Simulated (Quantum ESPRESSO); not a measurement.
# How volume moves the moments of CrAgSe2, part 2 of 2

How does volume change the magnetic state of CrAgSe2?

Quantum ESPRESSO 7.5; PBE with U = 3.5 eV on Cr d (ortho-atomic projectors); plane waves with GBRV 1.5 PBE potentials, no spin-orbit coupling.

So far, absolute magnetization (μB): step 2 (volume 0.92, ferro +) 3.77.

### Step 5. Volume 1.08, ferro +

pw.in reads:

```
&CONTROL
  calculation = 'scf'
  prefix = 'pwscf'
  outdir = './tmp'
  pseudo_dir = './pseudo'
  disk_io = 'nowf'
  tprnfor = .true.
  tstress = .true.
/
&SYSTEM
  ibrav = 0
  celldm(1) = 8
  nat = 4
  ntyp = 3
  ecutwfc = 40
  ecutrho = 280
  nbnd = 33
  occupations = 'smearing'
  smearing = 'fd'
  degauss = 0.00367493
  nspin = 2
  starting_magnetization(1) = 0.2143
  starting_magnetization(2) = 0
  starting_magnetization(3) = 0
/
&ELECTRONS
  conv_thr = 8d-09
  electron_maxstep = 150
  mixing_beta = 0.3
/
ATOMIC_SPECIES
Cr     51.9961 cr_pbe_v1.5.uspp.F.UPF
Ag    107.8682 ag_pbe_v1.4.uspp.F.UPF
Se     78.9710 se_pbe_v1.uspp.F.UPF
CELL_PARAMETERS alat
   0.4461736521771    0.2575984781944    1.7150582356973
  -0.4461736521771    0.2575984781944    1.7150582356973
   0.0000000000000   -0.5151969563911    1.7150582356973
ATOMIC_POSITIONS crystal
Cr      0.0000000000    0.0000000000    0.0000000000
Ag      0.1480000000    0.1480000000    0.1480000000
Se      0.2640000000    0.2640000000    0.2640000000
Se      0.7250000000    0.7250000000    0.7250000000
K_POINTS automatic
8 8 8 0 0 0
HUBBARD {ortho-atomic}
U Cr-3d 3.5000
```

Command:

```console
> OMP_NUM_THREADS=1 mpirun -n 4 pw.x -nk 4 -in pw.in > pw.out
```

Log:

```text
     [... lines left out ...]
Program PWSCF v.7.5 starts
     [... lines left out ...]
     number of atoms/cell      =            4
     [... lines left out ...]
     number of electrons       =        45.00
     number of Kohn-Sham states=           33
     kinetic-energy cutoff     =      40.0000  Ry
     charge density cutoff     =     280.0000  Ry
     scf convergence threshold =      8.0E-09
     [... lines left out ...]
      6 Sym. Ops. (no inversion) found
     [... lines left out ...]
     number of k points=    65  Fermi-Dirac smearing, width (Ry)=  0.0037
     [... lines left out ...]
     iteration # 20     ecut=    40.00 Ry     beta= 0.30
     [... lines left out ...]
     Magnetic moment per site  (integrated on atomic sphere of radius R)
     atom   1 (R=0.246)  charge= 12.0644  magn=  3.2330
     atom   2 (R=0.246)  charge= 16.8399  magn= -0.0319
     atom   3 (R=0.246)  charge=  3.7832  magn= -0.2341
     atom   4 (R=0.246)  charge=  3.8344  magn= -0.1540
     [... lines left out ...]
     Tr[ns(  1)] (up, down, total) =   4.00423  0.41382  4.41804
     [... lines left out ...]
     the Fermi energy is     8.4837 ev
!    total energy              =    -558.28070510 Ry
     estimated scf accuracy    <          1.6E-09 Ry
     smearing contrib. (-TS)   =      -0.00020725 Ry
     [... lines left out ...]
     total magnetization       =     3.00 Bohr mag/cell
     absolute magnetization    =     4.23 Bohr mag/cell
     convergence has been achieved in  20 iterations
     [... lines left out ...]
     Total force =     0.085690     Total SCF correction =     0.000109
     [... lines left out ...]
          total   stress  (Ry/bohr**3)                   (kbar)     P=       -4.50
     [... lines left out ...]
```

Wall time 2.6 min (4 MPI ranks of Intel Xeon 6975P-C (Granite Rapids), shared host); peak memory 1.1 GiB; 11 min of CPU time.

Read from the output:

* smearing term TS: 0.002820 eV
* pressure: -0.4503 GPa
* magnetization: 3.001 μB
* absolute magnetization: 4.231 μB
* final state: ferromagnetic
* largest moment: 3.233 μB

### Step 6. Trends

The runs not shown differ from these in the moved quantity alone.

Final states:

```
volume        ferro +  antiferro q=(0,0,1/2) +-  no spin polarisation
  0.92  ferromagnetic         antiferromagnetic          non-magnetic
  0.96  ferromagnetic         antiferromagnetic          non-magnetic
     1  ferromagnetic         antiferromagnetic          non-magnetic
  1.04  ferromagnetic         antiferromagnetic          non-magnetic
  1.08  ferromagnetic         antiferromagnetic          non-magnetic
```

Table of largest site moment by volume:

```csv
volume (factor),ferro + (μB),"antiferro q=(0,0,1/2) +- (μB)"
0.9200,2.95,2.89
0.9600,3.03,2.97
1.0000,3.10,3.04
1.0400,3.17,3.11
1.0800,3.23,3.18
```

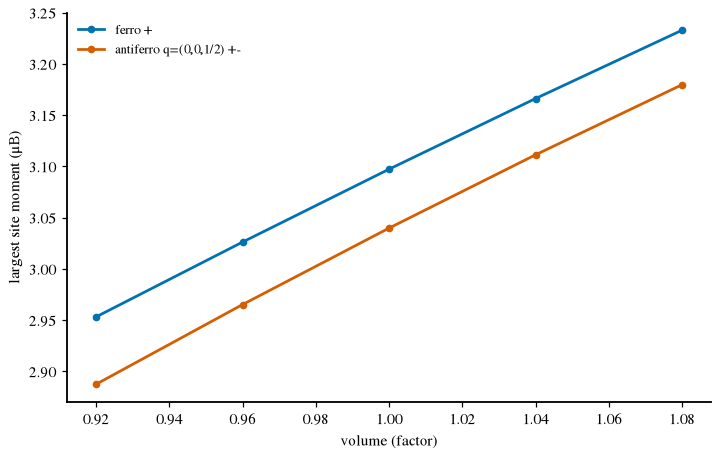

Largest site moment against volume.

Table of energy less that of the parallel start by volume; values in meV a seeded atom:

```csv
volume (factor),"antiferro q=(0,0,1/2) +-",no spin polarisation
0.9200,52.7,3151
0.9600,54.0,3319
1.0000,55.0,3474
1.0400,55.8,3617
1.0800,56.6,3751
```

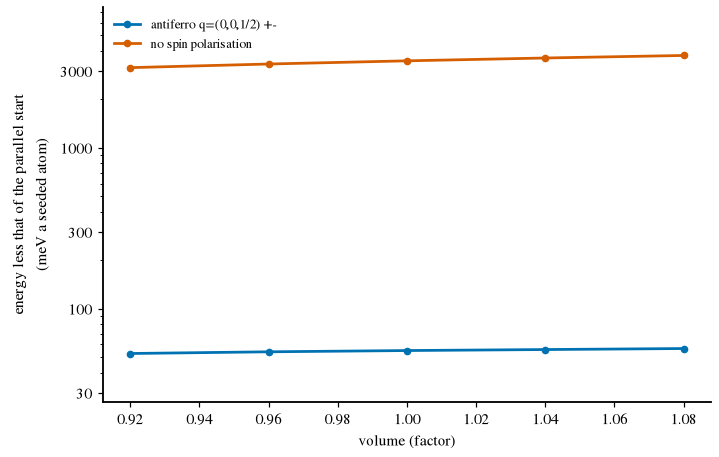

Energy less that of the parallel start, plotted against volume.

Energy over the lowest against volume; values in meV an atom:

| volume (factor) | ferro + | antiferro q=(0,0,1/2) +- | no spin polarisation |
| --- | --- | --- | --- |
| 0.9200 | 124 | 138 | 912 |
| 0.9600 | 64.2 | 77.7 | 894 |
| 1.0000 | 26.2 | 39.9 | 895 |
| 1.0400 | 5.94 | 19.9 | 910 |
| 1.0800 | 0 | 14.1 | 938 |

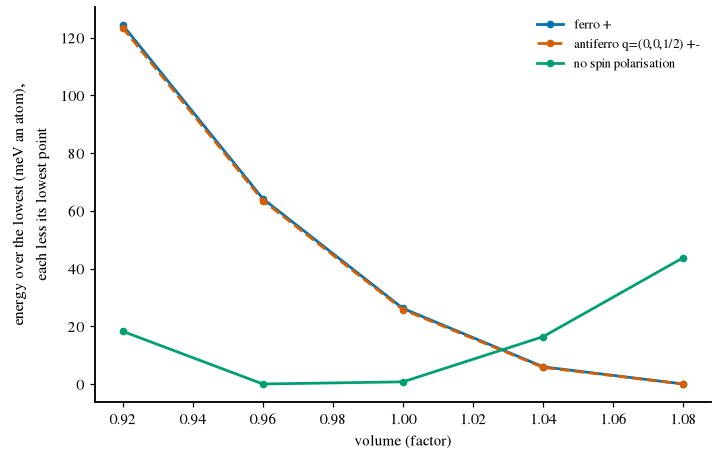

Energy over the lowest, plotted against volume. Each curve is drawn from its own lowest point.

### Step 7. What came out

* moment, parallel start: 2.95 to 3.23 μB
* states met from these starts: antiferromagnetic and ferromagnetic

What this shows: The moment of the parallel start goes from 2.95 μB at 0.92 to 3.23 μB at 1.08. The net moment of the cell goes from 3.00 to 3.00 μB. The radius of the spheres follows the nearest distance, so part of the change of the site moments is the spheres'. The largest moment of the start antiferro q=(0,0,1/2) +- lies between 2.89 and 3.18 μB. The start antiferro q=(0,0,1/2) +- lies over the parallel one at every finished point, by 52.7 to 56.6 meV a seeded atom.

[Logs and program files are shortened in this print: banners, set-up blocks, solver, clock and traceback lines can be left out without a mark of their own.]

[Logs are printed without paths, hosts, clocks, repeated set-up lines and the standing remarks that a program may print on its own settings, such as how far it seeks lower states.]

[Hosts, paths, dates, database ids (printed as entryN), source tags and the programs' standing remarks are cut or masked in the printed files.]

[Where a cell is said to come from a database of computed structures, the database is the Materials Project.]
